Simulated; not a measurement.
## Band extrema and thermoelectric coefficients of FeAs2 (Lollingite)

How do electrons and holes move in FeAs2 (Lollingite)? Find the band edges, their curvature and the transport coefficients against doping.

Program: an electronic-structure code. Level of theory: DFT LDA, scalar-relativistic, plane waves, PAW. Results are calculated unless marked as measured.

**Measured values to reproduce.**

“Huge Thermoelectric Power Factor: FeSb2 versus FeAs2 and RuSb2” (2009, arxiv:0910.0784) reports for FeAs2, marcasite, by electrical resistivity, Arrhenius fit (single crystal grown by chemical vapor transport): band gap (transport gap from activated resistivity above 200 K, current along a) 0.2 eV [transport activation gap from resistivity fit above 200 K, not an optical or …].

## Step 1: Set-up

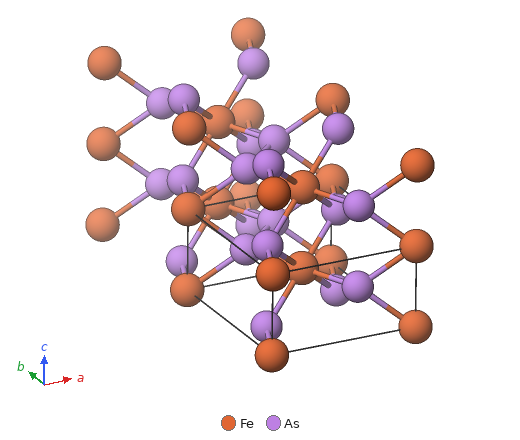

The starting structure, seen slightly off an axis (iron orange, arsenic purple). 1×2×2 cells are drawn. Some periodic images of atoms are drawn too.

## Step 2: A first look on a coarse mesh

A coarse mesh with broad smearing shows cheaply whether there is a gap and how far the cell is from rest. The later settings follow from it.

Contents of input.yaml:

```yaml
crystal:
  lattice:
    - [5.3012, 0.0, 0.0]
    - [0.0, 5.9858, 0.0]
    - [0.0, 0.0, 2.8822]
  atoms:
    - { symbol: Fe, position: [0.0, 0.0, 0.0] }
    - { symbol: Fe, position: [0.5, 0.5, 0.5] }
    - { symbol: As, position: [0.1763, 0.3624, 0.0] }
    - { symbol: As, position: [0.8237, 0.6376, 0.0] }
    - { symbol: As, position: [0.6763, 0.1376, 0.5] }
    - { symbol: As, position: [0.3237, 0.8624, 0.5] }
kpoints:
  mp_grid: { grid: [4, 4, 6] }
hamiltonian:
  xc: lda
scf:
  occupations: { method: gaussian, width: 0.1 }
output:
  forces: true
  stress: true
  eigenvalues: true
```

On the command line:

```console
dft run input.yaml --threads 16 --pin off --max-ram 61440MiB --backend cuda --events-out ev --progress --plain --runs-dir out
```

Numbers of over 12 decimals in the logs are rounded to 6 here.

The log of the run:

```text
Engine: dft, aarch64-unknown-linux-gnu
Pseudopotentials: kind: paw
Pseudopotential: Fe, paw, valence charge 16, recommended cutoff 420 eV (normal), Fe.paw
Pseudopotential: As, paw, valence charge 15, recommended cutoff 420 eV (normal), As.paw
Functional definition: SPW92
  exchange = slater_x
  correlation = pw_c
concurrent solve slots: 12 of 16 are kept, ahead of what memory takes: no pass of the eigensolver takes more rounds on 12
device memory: the entry about to start is reckoned to put 9.2 GiB on a device that reports 182.5 GiB free
GPU FFT provider: cuFFT
GPU libraries: cuBLAS 13.8.1, cuFFT 12.4.0, cuSOLVER 12.3.2
GPU matrix products: emulated (plane waves: as basis.precision tells), large ones in fixed point in workspaces of 1.00 GiB
Crystal: 6 atoms, lattice volume = 91.458 Å³
Basis set: ecut = 420 eV, 1781 PW (Γ)
Bands: 56, of which v1, the nominal top of the filled ones, is band 46 counted from 1 (45 counted from 0)
Symmetry: 8 space group operations
Space group: Pnnm (ITA 58), of the structure as read, at distance tolerance 4.5e-5 Å
k-points: 36 of 96
Non-local potential: Fe, projectors of the file, l = 0: 3, l = 1: 2, l = 2: 3, l = 3: 1
Non-local potential: As, projectors of the file, l = 0: 2, l = 1: 2, l = 2: 3, l = 3: 1
PAW form: soft (Blöchl's): semilocal exchange-correlation on the pseudo side does not see the compensation charge
PAW frozen core: Fe, regenerated for the run's functional, and the local potential with it (the file was generated under x = pbe(κ = 0.804, μ = 0.219515), c = pbe(β = 0.066725))
PAW frozen core: As, regenerated for the run's functional, and the local potential with it (the file was generated under x = pbe(κ = 0.804, μ = 0.219515), c = pbe(β = 0.066725))
PAW one-centre angular grid: Fe, 590 points (default); XC on 64 Gauss nodes
PAW one-centre angular grid: As, 590 points (default); XC on 64 Gauss nodes
Initial density: superposition of atomic densities (neutral atoms: chi_scale 0, normalization atom), corrected by the library's trained network
Initial wavefunctions: pseudopotential atomic-orbital guess
GPU buffer pool allocated for 32400 grid points (all kernels)
GPU transforms: local potential and band sums: pruned to the plane-wave sphere, on 36×45×20
Functional: x = slater, c = lda
SCF iter   1: F=—  HF=-27936.825658 eV  |F-HF|=—  |Δ(HF+E_count)|=         —  Δρ=9.47e-3  dr2=4.15e-2  ethr=1.77e-3  ⟨swp⟩=5.7  Hψ=6810  notcnv=0  defer=6
preconditioner: auto → Resta (q_TF=auto, 2.731 Å⁻¹)  ε∞=9.5  [insulator: Δε(μ)=0.270 eV  Ē_g=8.011 eV  σ=0.100 eV  W_gap=0.94  n_scr=38 (ndim 8)  ℏωp=23.3 eV  f_vac=0.000  D(μ)=0.15/eV (n_scr^D=0)  ε∞_Penn≈9.5]
SCF iter   2: F=—  HF=-27936.818538 eV  |F-HF|=—  |Δ(HF+E_count)|=   7.12e-3  Δρ=4.27e-3  dr2=9.47e-3  ethr=4.51e-5  ⟨swp⟩=2.2  Hψ=2776  notcnv=0  defer=9
SCF iter   3: F=—  HF=-27936.816077 eV  |F-HF|=—  |Δ(HF+E_count)|=   2.46e-3  Δρ=8.69e-4  dr2=6.39e-4  ethr=1.03e-5  ⟨swp⟩=2.0  Hψ=2276  notcnv=0  defer=4
automatic band count: iteration 3 solves 55 bands in place of 56: the levels show a gap, and the empty bands left out lie too high to hold charge; the band table lists the bands solved (type scf.n_extra_bands for more)
SCF iter   4: F=—  HF=-27936.815953 eV  |F-HF|=—  |Δ(HF+E_count)|=   1.24e-4  Δρ=2.73e-4  dr2=8.15e-5  ethr=6.94e-7  ⟨swp⟩=2.1  Hψ=3038  notcnv=0  defer=4
SCF iter   5: F=—  HF=-27936.816473 eV  |F-HF|=—  |Δ(HF+E_count)|=   5.20e-4  Δρ=1.20e-4  dr2=1.34e-5  ethr=8.86e-8  ⟨swp⟩=2.0  Hψ=3218  notcnv=0  defer=4
SCF iter   6: F=—  HF=-27936.816471 eV  |F-HF|=—  |Δ(HF+E_count)|=   2.39e-6  Δρ=2.74e-5  dr2=4.34e-7  ethr=1.45e-8  ⟨swp⟩=2.8  Hψ=3336  notcnv=0  defer=4
SCF iter   7: F=—  HF=-27936.816471 eV  |F-HF|=—  |Δ(HF+E_count)|=   6.00e-8  Δρ=1.70e-5  dr2=1.40e-7  ethr=1.09e-10  ⟨swp⟩=7.8  Hψ=8332  notcnv=0
SCF iter   8: F=-27936.816471 eV  HF=-27936.816471 eV  |F-HF|=7.48e-9  |Δ(HF+E_count)|=   4.49e-8  Δρ=4.63e-6  dr2=7.76e-9  ethr=1.09e-10  ⟨swp⟩=4.1  Hψ=7131  notcnv=0
SCF 1 converged in 8 iterations: F = -27936.816471 eV  dr2 = 7.76e-9
  greatest PAW one-centre occupation: 1.001 electrons in one spin orbital (limit 2), on the Fe atom at site 1 (counted from 0), in its partial waves of l = 1
SCF converged after 8 iterations
Free energy (F): -27936.816471 eV
Harris-Foulkes:  -27936.816471 eV  (|F-HF|=7.48e-9)
Internal energy: -27936.815519 eV  (E = F + TS)
E sigma→0 (E₀):  -27936.815995 eV
Entropy (-TS):   -0.000952 eV (-0.159 meV/atom)
Fermi energy:    14.377441 eV
--- Per-component energies (eV) ---
  E_band       = -1229.172766
  E_kinetic    = 1130.334591
  E_local      = -10544.399610  (includes V_loc(G=0)·N_el)
  E_nonlocal   = -2220.506038
  E_hartree    = 5362.005411
  E_xc         = -555.840935
  E_vxc        = -629.083338  (∫ρ·V_xc dr)
  E_paw        = -9625.637772  (= ΣΔE_a)
  E_vpaw       = 310.476735  (= ΣTr[D̂ρ^β])
  E_aug_tail   = 0.001579  (compensation charges beyond the density's cutoff)
  E_ewald      = -11491.876738
  E_core_change = 9.103992  (= ΣΔE_core)
  E_smearing   = -0.000952  (= −TS)
  E_closure    = -0.000000  (closes the sum)
  Σ components = -27936.816471   (vs F -27936.816471, Δ=0.00e0)
--- Forces (eV/Å), atoms counted from 1 ---
  atom   1  Fe     0.00000000     0.00000000     0.00000000
  atom   2  Fe     0.00000000     0.00000000     0.00000000
  atom   3  As     0.38375538    -0.15258741     0.00000000
  atom   4  As    -0.38375538     0.15258741     0.00000000
  atom   5  As     0.38375538     0.15258741     0.00000000
  atom   6  As    -0.38375538    -0.15258741     0.00000000
  max |Σ_I F_I| component: 5.55e-17 eV/Å
--- Stress (GPa, compression-positive) ---
       -9.722234       0.000000       0.000000
        0.000000      -9.574571       0.000000
        0.000000       0.000000      -8.221758
  P = ⅓ Tr σ = -9.1729 GPa (-91.729 kbar)
--- Band table (eV; the first three rows and the last of 36) ---
  k-point 0: bands = [... 42 lower, 13.6783, 14.0303, 14.0830, 14.1631, 15.8355, 16.7035, 18.4361, 18.9442, ... 5 higher]
  k-point 1: bands = [... 42 lower, 13.6511, 13.7152, 13.8892, 13.9336, 14.7767, 15.9044, 16.3977, 17.6391, ... 5 higher]
  k-point 2: bands = [... 42 lower, 13.2989, 13.4737, 13.5828, 13.9083, 14.4953, 14.8598, 15.8489, 16.0198, ... 5 higher]
  k-point 35: bands = [... 42 lower, 13.4337, 13.4337, 14.2044, 14.2044, 14.7991, 14.7991, 16.6745, 16.6745, ... 5 higher]
```

It took 1.6 s on 1 × NVIDIA GB200 with 16 threads of Arm Neoverse V2, shared host; peak memory 1 GiB.

This run has no spin polarisation, although Fe can carry a moment.

A gap read on the k-mesh alone can miss the band edges.

This step gave:

```yaml
free_energy: -27936.8165 eV
energy_at_zero_smearing: -27936.8160 eV
smearing_term_ts: 9.52e-4 eV
pressure: -9.173 GPa
energy_per_atom: -4656.1360 eV
volume_per_atom: 15.24 Å³
vbm_k: 0, -0.5, 0.1667
cbm_k: 0, 0, 0.3333
gap_on_the_ground_state_mesh: 0.2551 eV
direct_gap_on_the_ground_state_mesh: 0.4647 eV
```

Force by atom:

```csv
atom,x (eV/Å),y (eV/Å),z (eV/Å),size
Fe1,0.000,0.000,0.000,0.000
Fe2,0.000,0.000,0.000,0.000
As3,0.384,-0.153,0.000,0.413
As4,-0.384,0.153,0.000,0.413
As5,0.384,0.153,0.000,0.413
As6,-0.384,-0.153,0.000,0.413
```

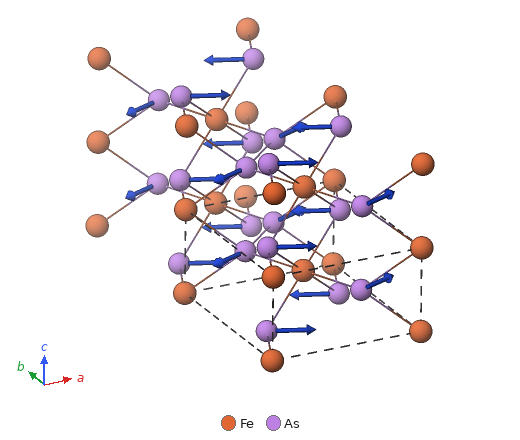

Force as arrows, the longest 0.413 eV/Å. 1×2×2 cells are drawn. Some periodic images of atoms are drawn too.

The cell starts stretched (-9.2 GPa), and the mesh shows a gap of 0.26 eV.

## Step 3: Rough relaxation

The start is far from rest, so a rough relaxation on the coarse mesh comes first.

Edit input.yaml of step 2 so:

```diff
@@ -13,3 +13,3 @@
 kpoints:
-  mp_grid: { grid: [4, 4, 6] }
+  mp_grid: { grid: [4, 4, 8] }
 hamiltonian:
@@ -22 +22,6 @@
   eigenvalues: true
+relax:
+  adjacent_minimum: "off"
+  f_tol: 0.05
+  max_steps: 80
+  cell: { stress_tol: 0.5 }
```

The log of the run:

```text
[...]
Crystal: 6 atoms, lattice volume = 91.458 Å³
Basis set: ecut = 420 eV, 1781 PW (Γ)
Bands: 56, of which v1, the nominal top of the filled ones, is band 46 counted from 1 (45 counted from 0)
Symmetry: 8 space group operations
[...]
k-points: 45 of 128
[...]
SCF iter   1: F=—  HF=-27936.835027 eV  |F-HF|=—  |Δ(HF+E_count)|=         —  Δρ=9.11e-3  dr2=3.70e-2  ethr=1.77e-3  ⟨swp⟩=6.0  Hψ=8582  notcnv=0
[...]
SCF iter   2: F=—  HF=-27936.828358 eV  |F-HF|=—  |Δ(HF+E_count)|=   6.67e-3  Δρ=4.15e-3  dr2=8.76e-3  ethr=4.03e-5  ⟨swp⟩=2.4  Hψ=3738  notcnv=0
[...]
SCF iter   8: F=-27936.825931 eV  HF=-27936.825931 eV  |F-HF|=6.98e-9  |Δ(HF+E_count)|=   4.79e-8  Δρ=4.47e-6  dr2=7.27e-9  ethr=1.09e-10  ⟨swp⟩=4.0  Hψ=8869  notcnv=0
SCF 1 converged in 8 iterations: F = -27936.825931 eV  dr2 = 7.27e-9
[...]
relax step   1: F+E_penalty+E_count = -27936.82593059 eV  Δ(F+E_penalty+E_count) = +0.000e0 eV  max|allowed force component| = 3.739e-1 eV/Å  Δτ_max = 0.0000 Å  P = -9.221 GPa  Ω = 91.458 Å³  (8 SCF iters, dr2 threshold 1.00e-7 eV, accepted)
[...]
Crystal: 6 atoms, lattice volume = 86.271 Å³
Basis set: ecut = 420 eV, 1691 PW (Γ)
[...]
iter 1 solved again at ethr=1.78e-4 eV; its pass at ethr=3.10e-3 eV (dr2=1.64e-1 eV) is discarded
[...]
SCF iter   2: F=—  HF=-27937.011962 eV  |F-HF|=—  |Δ(HF+E_count)|=   1.45e-2  Δρ=5.66e-3  dr2=5.99e-2  ethr=1.75e-4  ⟨swp⟩=1.0  Hψ=2520  notcnv=0
[...]
SCF iter   7: F=-27937.001953 eV  HF=-27937.001953 eV  |F-HF|=2.60e-8  |Δ(HF+E_count)|=   1.09e-7  Δρ=9.64e-6  dr2=8.29e-8  ethr=6.52e-10  ⟨swp⟩=5.0  Hψ=9966  notcnv=0
SCF 2 converged in 7 iterations: F = -27937.001953 eV  dr2 = 8.29e-8
relax step   2: F+E_penalty+E_count = -27937.00195314 eV  Δ(F+E_penalty+E_count) = -1.760e-1 eV  max|allowed force component| = 1.894e-1 eV/Å  Δτ_max = 0.0142 Å  P = -0.858 GPa  Ω = 86.271 Å³  energy of the carried Pulay correction = +2.517e-3 eV  (7 SCF iters, dr2 threshold 6.00e-7 eV, accepted)
[...]
SCF 3 converged in 6 iterations: F = -27937.008126 eV  dr2 = 4.10e-8
[...]
relax step   3: F+E_penalty+E_count = -27937.00812557 eV  Δ(F+E_penalty+E_count) = -6.172e-3 eV  max|allowed force component| = 5.002e-2 eV/Å  Δτ_max = 0.0183 Å  P = +0.326 GPa  Ω = 85.917 Å³  energy of the carried Pulay correction = +2.695e-3 eV  (6 SCF iters, dr2 threshold 6.00e-7 eV, accepted)
[...]
relax step   4: F+E_penalty+E_count = -27937.01224703 eV  Δ(F+E_penalty+E_count) = -4.121e-3 eV  max|allowed force component| = 7.776e-3 eV/Å  Δτ_max = 0.0066 Å  P = +0.070 GPa  Ω = 85.994 Å³  energy of the carried Pulay correction = +2.656e-3 eV  (6 SCF iters, dr2 threshold 6.00e-7 eV, accepted)
[...]
SCF 5 converged in 6 iterations: F = -27937.010090 eV  dr2 = 4.55e-10
relax step   5: F+E_penalty+E_count = -27937.01008986 eV  Δ(F+E_penalty+E_count) = +2.157e-3 eV  max|allowed force component| = 7.527e-3 eV/Å  Δτ_max = 0.0000 Å  P = +0.047 GPa  Ω = 85.994 Å³  stress off target by 1.17e-1 GPa  SCF on the basis re-selected at this cell (its energy is not comparable with the rows above)  (6 SCF iters)
[...]
SCF converged after 6 iterations
Free energy (F): -27937.010090 eV
[...]
Internal energy: -27937.009412 eV  (E = F + TS)
E sigma→0 (E₀):  -27937.009751 eV
Entropy (-TS):   -0.000677 eV (-0.113 meV/atom)
Fermi energy:    15.588861 eV
[...]
--- Forces (eV/Å), atoms counted from 1 ---
  atom   1  Fe     0.00000000    -0.00000000     0.00000000
  atom   2  Fe     0.00000000     0.00000000     0.00000000
  atom   3  As     0.00752688    -0.00381222     0.00000000
  atom   4  As    -0.00752688     0.00381222     0.00000000
  atom   5  As     0.00752688     0.00381222     0.00000000
  atom   6  As    -0.00752688    -0.00381222     0.00000000
  max |Σ_I F_I| component: 1.73e-18 eV/Å
--- Stress (GPa, compression-positive) ---
        0.116829       0.000000       0.000000
        0.000000       0.036782       0.000000
        0.000000       0.000000      -0.012396
  P = ⅓ Tr σ = 0.0471 GPa (0.471 kbar)
--- Band table (eV; the first three rows and the last of 45) ---
  k-point 0: bands = [... 42 lower, 14.7797, 15.2125, 15.2233, 15.3090, 17.1766, 18.1262, 19.7888, 20.3851, ... 6 higher]
  k-point 1: bands = [... 42 lower, 14.7586, 14.9758, 15.1483, 15.1668, 16.5090, 17.2694, 18.7284, 19.5134, ... 6 higher]
  k-point 2: bands = [... 42 lower, 14.6028, 14.6777, 14.7493, 14.9983, 15.7000, 16.6315, 17.2079, 17.9583, ... 6 higher]
  k-point 44: bands = [... 42 lower, 14.4859, 14.4859, 15.4726, 15.4726, 16.0528, 16.0528, 18.0288, 18.0288, ... 6 higher]
--- Relaxed structure (4 steps of the walk, 4 accepted, 1 SCFs on fresh bases) ---
  F+E_penalty+E_count = -27937.01008986 eV   max|allowed force component| = 7.527e-3 eV/Å   (the final SCF, on the basis selected at the relaxed cell)
  cell:  # Å, volume = 85.9937 Å³
    - [5.201548, 0.0, 0.0]
    - [0.0, 5.858713, 0.0]
    - [0.0, 0.0, 2.821835]
  atoms:
    - { symbol: Fe, position: [0, 0, 0.0] }
    - { symbol: Fe, position: [0.500000, 0.500000, 0.500000] }
    - { symbol: As, position: [0.179737, 0.360359, 0.0] }
    - { symbol: As, position: [0.820263, 0.639641, 0.0] }
    - { symbol: As, position: [0.679737, 0.139641, 0.500000] }
    - { symbol: As, position: [0.320263, 0.860359, 0.500000] }
```

Run time: 3.8 s. Hardware: 1 × NVIDIA GB200 with 16 threads; peak memory 1.2 GiB; 7.9 s of CPU time.

Step by step:

```csv
step,energy less that of the first step (eV),largest force component (eV/Å),pressure (GPa),volume (Å³)
1,0.0000,0.3739,-9.22,91.46
3,-0.1822,0.0500,0.33,85.92
5,-0.1842,0.0075,0.05,85.99
```

The log counts 1 steps on a newly chosen plane-wave basis, not all of them marked here; energy and pressure can jump at such steps.

The run keeps the 8 symmetry operations that it works with, so distortions that break them were not tested.

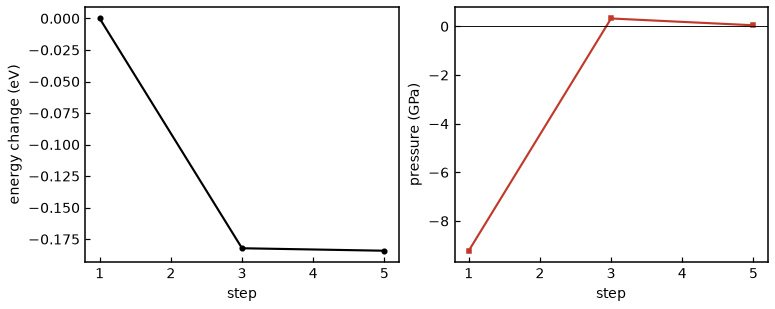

Energy and pressure along the relaxation.

```csv
"conventional cell, symmetrised",before,after,change
a (Å),5.301,5.202,-1.9 %
b (Å),5.986,5.859,-2.1 %
c (Å),2.882,2.822,-2.1 %
volume (Å³/atom),15.24,14.33,-6.0 %
```

The atoms that moved most (Å, as changes of fractional coordinates times the final cell):

```csv
atom,dx,dy,dz,length
As3,0.018,-0.012,0.000,0.022
As6,-0.018,-0.012,0.000,0.022
As5,0.018,0.012,0.000,0.022
As4,-0.018,0.012,0.000,0.022
```

Final coordinates:

```cif
data_structure
_symmetry_space_group_name_H-M 'P 1'
_symmetry_Int_Tables_number 1
_cell_length_a 5.2015
_cell_length_b 5.8587
_cell_length_c 2.8218
_cell_angle_alpha 90.000
_cell_angle_beta 90.000
_cell_angle_gamma 90.000
_cell_volume 85.99
loop_
_atom_site_label
_atom_site_type_symbol
_atom_site_fract_x
_atom_site_fract_y
_atom_site_fract_z
_atom_site_occupancy
Fe1 Fe 0.00000 0.00000 0.00000 1
Fe2 Fe 0.50000 0.50000 0.50000 1
As3 As 0.17974 0.36036 0.00000 1
As4 As 0.82026 0.63964 0.00000 1
As5 As 0.67974 0.13964 0.50000 1
As6 As 0.32026 0.86036 0.50000 1
```

Numbers from this step:

```
free energy                         : -27937.0101 eV
energy at zero smearing             : -27937.0098 eV
smearing term TS                    : 6.77e-4 eV
pressure                            : 0.04707 GPa
energy per atom                     : -4656.1683 eV
volume per atom                     : 14.33 Å³
VBM k                               : -0.5, -0.5, -0.5
CBM k                               : 0, 0, 0.25
gap on the ground-state mesh        : 0.2274 eV
direct gap on the ground-state mesh : 0.4873 eV
```

The relaxation ends with a largest force component of 0.0075 eV/Å and a pressure of 0.05 GPa.

## Step 4: Relaxation

Gaps and masses hang on the geometry, which is therefore relaxed at this level first.

Contents of input.yaml:

```yaml
crystal:
  lattice:
    - [5.201548069, 0.0, 0.0]
    - [0.0, 5.8587134819, 0.0]
    - [0.0, 0.0, 2.8218352151]
  atoms:
    - { symbol: Fe, position: [0.0, 0.0, 0.0] }
    - { symbol: Fe, position: [0.5, 0.5, 0.5] }
    - { symbol: As, position: [0.1797373558, 0.3603586711, 0.0] }
    - { symbol: As, position: [0.8202626442, 0.6396413289, 0.0] }
    - { symbol: As, position: [0.6797373558, 0.1396413289, 0.5] }
    - { symbol: As, position: [0.3202626442, 0.8603586711, 0.5] }
kpoints:
  mp_grid: { grid: [8, 6, 12] }
hamiltonian:
  xc: lda
scf:
  occupations: { method: gaussian, width: 0.01 }
output:
  forces: true
  stress: true
  eigenvalues: true
relax:
  adjacent_minimum: "off"
  f_tol: 0.005
  max_steps: 80
  cell: { stress_tol: 0.05 }
```

The log of the run:

```text
[...]
Crystal: 6 atoms, lattice volume = 85.994 Å³
Basis set: ecut = 420 eV, 1683 PW (Γ)
Bands: 56, of which v1, the nominal top of the filled ones, is band 46 counted from 1 (45 counted from 0)
Symmetry: 8 space group operations
[...]
k-points: 140 of 576
[...]
cell:  # Å, volume = 86.0202 Å³
    - [5.202982, 0, 0]
    - [0, 5.858092, 0]
    - [0, 0, 2.822226]
  atoms:
    - { symbol: Fe, position: [0, 0, 0] }
    - { symbol: Fe, position: [0.5, 0.500000, 0.500000] }
    - { symbol: As, position: [0.179839, 0.360336, 0] }
    - { symbol: As, position: [0.820161, 0.639664, 0] }
    - { symbol: As, position: [0.679839, 0.139664, 0.500000] }
    - { symbol: As, position: [0.320161, 0.860336, 0.500000] }
[key lines of the parts left out:]
SCF converged after 7 iterations
Free energy (F): -27937.009151 eV
Fermi energy:    15.579888 eV
P = ⅓ Tr σ = 0.0021 GPa (0.021 kbar)
```

Elapsed: 4.4 s, on 1 × NVIDIA GB200 with 16 threads; peak memory 1.2 GiB.

Little changed from the start: no atom moved by 0.005 Å and no cell edge by 0.1 %.

This step gave:

```yaml
free_energy: -27937.0092 eV
pressure: 0.002080 GPa
energy_per_atom: -4656.1682 eV
volume_per_atom: 14.34 Å³
gap_on_the_ground_state_mesh: 0.2235 eV
direct_gap_on_the_ground_state_mesh: 0.5162 eV
```

## Step 5: Tighter thresholds

The runs that follow take small differences, which need a base closer to rest than an ordinary relaxation gives.

input.yaml, the sections that differ from step 4:

```yaml
crystal:
  lattice:
    - [5.2029816063, 0.0, 0.0]
    - [0.0, 5.8580918571, 0.0]
    - [0.0, 0.0, 2.8222260009]
  atoms:
    - { symbol: Fe, position: [0.0, 0.0, 0.0] }
    - { symbol: Fe, position: [0.5, 0.5, 0.5] }
    - { symbol: As, position: [0.1798393956, 0.3603358675, 0.0] }
    - { symbol: As, position: [0.8201606044, 0.6396641325, 0.0] }
    - { symbol: As, position: [0.6798393956, 0.1396641325, 0.5] }
    - { symbol: As, position: [0.3201606044, 0.8603358675, 0.5] }
relax:
  adjacent_minimum: "off"
  f_tol: 0.001
  max_steps: 60
  cell: { stress_tol: 0.01 }
# kpoints, hamiltonian, scf, output: as in step 4
```

The log of the run:

```text
[...]
Crystal: 6 atoms, lattice volume = 86.020 Å³
Basis set: ecut = 420 eV, 1683 PW (Γ)
Bands: 56, of which v1, the nominal top of the filled ones, is band 46 counted from 1 (45 counted from 0)
Symmetry: 8 space group operations
[...]
k-points: 140 of 576
[...]
cell:  # Å, volume = 86.0212 Å³
    - [5.202986, 0.0, 0.0]
    - [0.0, 5.858142, 0.0]
    - [0.0, 0.0, 2.822234]
  atoms:
    - { symbol: Fe, position: [0, 0, 0.0] }
    - { symbol: Fe, position: [0.500000, 0.500000, 0.5] }
    - { symbol: As, position: [0.179842, 0.360316, 0.0] }
    - { symbol: As, position: [0.820158, 0.639684, 0.0] }
    - { symbol: As, position: [0.679842, 0.139684, 0.5] }
    - { symbol: As, position: [0.320158, 0.860316, 0.5] }
[key lines of the parts left out:]
SCF converged after 8 iterations
Free energy (F): -27937.009151 eV
Fermi energy:    15.579599 eV
P = ⅓ Tr σ = -0.0004 GPa (-0.004 kbar)
```

Wall time 4.4 s (1 × NVIDIA GB200 with 16 threads); peak memory 1.2 GiB; 14 s of CPU time.

Little changed from the start: no atom moved by 0.005 Å and no cell edge by 0.1 %.

This step gave:

```
pressure                            : -3.96e-4 GPa
gap on the ground-state mesh        : 0.2237 eV
direct gap on the ground-state mesh : 0.5163 eV
```

The value for the gap on the ground-state mesh stays at 0.224 eV, as in step 4 (changed since: other force threshold).

[end of part 1 of 3]

[Launcher and loader lines and one remark on files are left out of these logs.]

[Logs are printed without paths, hosts, clocks, repeated set-up lines and the standing remarks that a program may print on its own settings, such as how far it seeks lower states.]

[Hosts, paths, dates, database ids (printed as entryN), source tags and the programs' standing remarks are cut or masked in the printed files.]
